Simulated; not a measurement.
**In2Ni3Se2 (R-3m): equation of state with a fit from a Python script**

Where is the equilibrium volume of In2Ni3Se2 (R-3m), and how stiff is it? Wanted for In2Ni3Se2 (R-3m): an equation of state with a fit.

Program: an electronic-structure code through its Python package. Level of theory: DFT r2SCAN, plane waves, PAW. These are calculated values, not measurements.

## Step 1: The structure

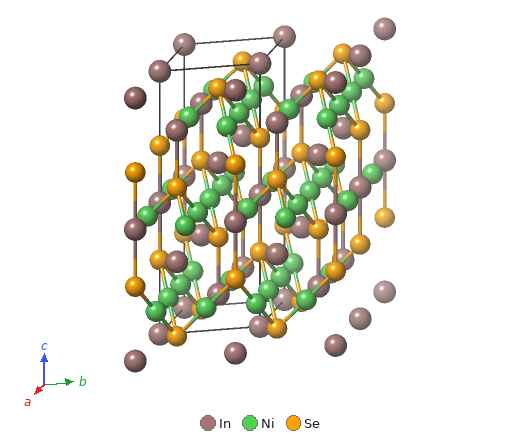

The structure that the script starts from, seen slightly off an axis (indium brown, nickel green, selenium orange). 2×2×1 cells are drawn. The cell is the conventional one. Atoms on cell faces are repeated.

No structure file is read: the coordinates are typed or built in the script.

## Step 2: The code

Contents of eos_in2ni3se2.py:

```python
# -*- coding: utf-8 -*-
"""Energy against volume for In2Ni3Se2, with a fit."""

import dft as az
import numpy as np

XC = "r2SCAN"
SIGMA = 0.15
CUTOFF_EV = 600
KGRID = (6, 6, 6)

VECTORS = np.array([
    [2.710083, 1.564667, 4.717456],
    [-2.710083, 1.564667, 4.717456],
    [0.0, -3.129334, 4.717456],
])
SITES = [
    ("In", [0.0, 0.0, 0.0], 0.0),
    ("In", [0.5, 0.5, 0.5], 0.0),
    ("Ni", [0.0, 0.0, 0.5], 2.0),
    ("Ni", [0.0, 0.5, 0.0], 2.0),
    ("Ni", [0.5, 0.0, 0.0], 2.0),
    ("Se", [0.282791, 0.282791, 0.282791], 0.0),
    ("Se", [0.717209, 0.717209, 0.717209], 0.0),
]


def build(cell):
    crystal = az.Crystal(lattice=az.Lattice.of(cell))
    for symbol, position, moment in SITES:
        crystal = crystal.atom(symbol, position, moment=moment or None)
    return crystal

# uniform scaling of the cell
volumes, energies, pressures = [], [], []
for scale in np.linspace(0.9, 1.1, 9):
    cell = VECTORS * scale ** (1 / 3)
    setup = (
        build(cell).calculation()
        .functional(XC)
        .spin("collinear")
        .occupations(az.OccupationsMethod.FERMI_DIRAC, width=SIGMA)
        .basis(CUTOFF_EV)
        .kpoints(*KGRID)
        .stress()
    )
    rep = setup.run(threads=1).report
    volumes.append(abs(np.linalg.det(cell)) / len(SITES))
    energies.append(rep["free_energy_ev"] / len(SITES))
    pressures.append(np.trace(rep["stress_gpa"]) / 3)
    print(f"V = {volumes[-1]:8.4f} A^3/atom  F = {energies[-1]:.5f} eV/atom  P = {pressures[-1]:8.3f} GPa")

# third-order Birch-Murnaghan: a cubic in V^(-2/3)
x = np.array(volumes) ** (-2 / 3)
poly = np.polynomial.Polynomial.fit(x, energies, 3).convert()
roots = poly.deriv().roots()
x0 = min((r.real for r in roots if abs(r.imag) < 1e-9 and poly.deriv(2)(r.real) > 0), key=lambda r: abs(r - x.mean()))
v0 = x0 ** -1.5
b0 = 4 / 9 * poly.deriv(2)(x0) * v0 ** (-7 / 3) * 160.21766
b1 = 4 + 2 / 3 * x0 * poly.deriv(3)(x0) / poly.deriv(2)(x0)
print(f"V0 = {v0:.4f} A^3/atom, B0 = {b0:.1f} GPa, dB/dP = {b1:.2f}")
```

## Step 3: The input behind the calls

The package turns the script's settings into the engine's input (first run):

```yaml
crystal:
  lattice:
    - [2.616556367900179, 1.5106693789427368, 4.554653690344136]
    - [-2.616556367900179, 1.5106693789427368, 4.554653690344136]
    - [0.0, -3.0213387578854736, 4.554653690344136]
  atoms:
    - { symbol: In, position: [0.0, 0.0, 0.0] }
    - { symbol: In, position: [0.5, 0.5, 0.5] }
    - { symbol: Ni, position: [0.0, 0.0, 0.5], spin: 2.0 }
    - { symbol: Ni, position: [0.0, 0.5, 0.0], spin: 2.0 }
    - { symbol: Ni, position: [0.5, 0.0, 0.0], spin: 2.0 }
    - { symbol: Se, position: [0.282791, 0.282791, 0.282791] }
    - { symbol: Se, position: [0.717209, 0.717209, 0.717209] }
basis:
  ecutwfc: 600.0
kpoints:
  mp_grid:
    grid: [6, 6, 6]
hamiltonian:
  xc: r2scan
magnetization:
  spin_polarized: true
scf:
  occupations:
    method: fermi_dirac
    width: 0.15
output:
  stress: true
```

## Step 4: Running it

On the command line:

```
python eos_in2ni3se2.py
```

Standard output:

```text
RunWarning: the starting moments were not kept: the SCF closed with an absolute magnetisation of 1.1e-5 μB, where they sum to 6 μB in size (3 sites). That is at most 0.1 of that sum. Measured as dr2_m measures the in/out step, that magnetisation stands 2.0e-11 eV from none, at or under the dr2_threshold of 1.0e-7 eV: [...]
V =  15.4315 A^3/atom  F = -5673.99098 eV/atom  P =   14.496 GPa
V =  15.8602 A^3/atom  F = -5674.02369 eV/atom  P =   10.066 GPa
V =  16.2888 A^3/atom  F = -5674.04539 eV/atom  P =    6.255 GPa
V =  16.7175 A^3/atom  F = -5674.05763 eV/atom  P =    2.978 GPa
V =  17.1461 A^3/atom  F = -5674.06173 eV/atom  P =    0.160 GPa
V =  17.5748 A^3/atom  F = -5674.05884 eV/atom  P =   -2.260 GPa
V =  18.0034 A^3/atom  F = -5674.04995 eV/atom  P =   -4.336 GPa
V =  18.4321 A^3/atom  F = -5674.03591 eV/atom  P =   -6.114 GPa
RunWarning: the net moment that the starting moments add up to was not kept: the SCF closed with a net magnetisation of 4.8e-1 μB in size, at most 0.1 of the 6 μB that the starting moments add up to as vectors. Its absolute magnetisation is 6.8e-1 μB, where they sum to 6 μB in size (3 sites): that figure counts also [...]
V =  18.8607 A^3/atom  F = -5674.01757 eV/atom  P =   -7.527 GPa
V0 = 17.1724 A^3/atom, B0 = 103.3 GPa, dB/dP = 5.12
```

(Warnings from the package without file and line, shortened, repeats left out.)

Run time: 50 min. Hardware: 1 thread of Arm Neoverse V1, shared host; peak memory 1.5 GiB.

## Step 5: What changed from run to run

The engine's inputs for some of the other runs:

Run 6, against run 1:

```diff
@@ -3,3 +3,3 @@
-    - [2.616556367900179, 1.5106693789427368, 4.554653690344136]
-    - [-2.616556367900179, 1.5106693789427368, 4.554653690344136]
-    - [0.0, -3.0213387578854736, 4.554653690344136]
+    - [2.732481395902053, 1.5775987186672429, 4.756445007767849]
+    - [-2.732481395902053, 1.5775987186672429, 4.756445007767849]
+    - [0.0, -3.1551974373344858, 4.756445007767849]
```

Run 8, against run 1:

```diff
@@ -3,3 +3,3 @@
-    - [2.616556367900179, 1.5106693789427368, 4.554653690344136]
-    - [-2.616556367900179, 1.5106693789427368, 4.554653690344136]
-    - [0.0, -3.0213387578854736, 4.554653690344136]
+    - [2.7762085028562535, 1.602844573224726, 4.832561017153441]
+    - [-2.7762085028562535, 1.602844573224726, 4.832561017153441]
+    - [0.0, -3.205689146449452, 4.832561017153441]
```

Run 9, against run 1:

```diff
@@ -3,3 +3,3 @@
-    - [2.616556367900179, 1.5106693789427368, 4.554653690344136]
-    - [-2.616556367900179, 1.5106693789427368, 4.554653690344136]
-    - [0.0, -3.0213387578854736, 4.554653690344136]
+    - [2.7975647921363382, 1.6151746314107678, 4.869736024340333]
+    - [-2.7975647921363382, 1.6151746314107678, 4.869736024340333]
+    - [0.0, -3.2303492628215356, 4.869736024340333]
```

## Step 6: Run by run

From the records of these 9 runs:

| run | volume (Å³/atom) | energy from run 5 (meV/atom) | pressure (GPa) | moment (μB/cell) | SCF cycles | CPU time (s) |
| --- | --- | --- | --- | --- | --- | --- |
| 1 | 15.431 | 70.75 | 14.50 | 0.00 | 22 | 210 |
| 2 | 15.860 | 38.05 | 10.07 | 0.00 | 25 | 250 |
| 3 | 16.289 | 16.34 | 6.26 | 0.00 | 25 | 250 |
| 4 | 16.717 | 4.10 | 2.98 | 0.00 | 25 | 280 |
| 5 | 17.146 | 0.00 | 0.16 | 0.00 | 26 | 310 |
| 6 | 17.575 | 2.89 | -2.26 | 0.00 | 27 | 340 |
| 7 | 18.003 | 11.79 | -4.34 | 0.00 | 35 | 460 |
| 8 | 18.432 | 25.83 | -6.11 | 0.00 | 40 | 540 |
| 9 | 18.861 | 44.16 | -7.53 | 0.48 | 27 | 360 |

Energies are free energies F = E - TS of the smeared occupations. 

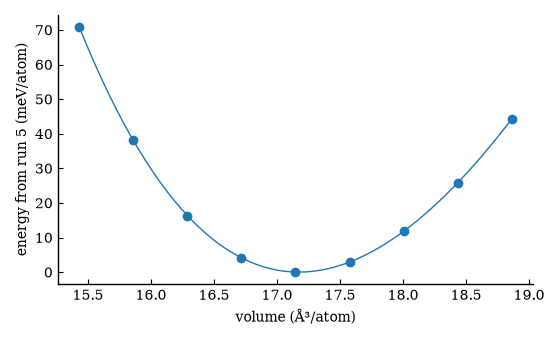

Energy against volume; the line is a third-order Birch-Murnaghan fit.

## Step 7: Results

| quantity | value |
| --- | --- |
| runs compared | 9 |
| range of energy | 70.75 meV/atom |
| lowest point, volume (Å³/atom) | 17.146 |
| equilibrium volume (fit) | 17.17 Å³/atom |
| bulk modulus (fit) | 103 GPa |

**Reading.** A third-order Birch-Murnaghan fit through the 9 points has its minimum at 17.17 Å³ an atom, 0.2 % above the typed cell, with a bulk modulus of 103 GPa and dB/dP = 5.1. From that minimum the energy rises by 70.7 meV an atom on the compressed side and 44.2 meV on the expanded side. Reading the output:
- The SCF didn't keep the moments it started from (some shrank, vanished or turned); what is printed is the state reached.
- Shape and fractional positions are held along the curve, so the bulk modulus is an upper value where they are free to relax.
- The mesh is modest for a metal, so energies can be off by several to tens of meV an atom and pressures by half a GPa or more; differences at equal mesh fare better.
- A Fermi-Dirac width this large means warm electrons, whose thermal share enters the free energy.
- Pressure is positive in compression.
- r2SCAN tends to overestimate the moments of itinerant magnets.
- This cell is a computed structure, which may not be the phase found in nature. The starting moments were not kept in at least one run, so it stands on a weaker or other magnetic state than the one typed.
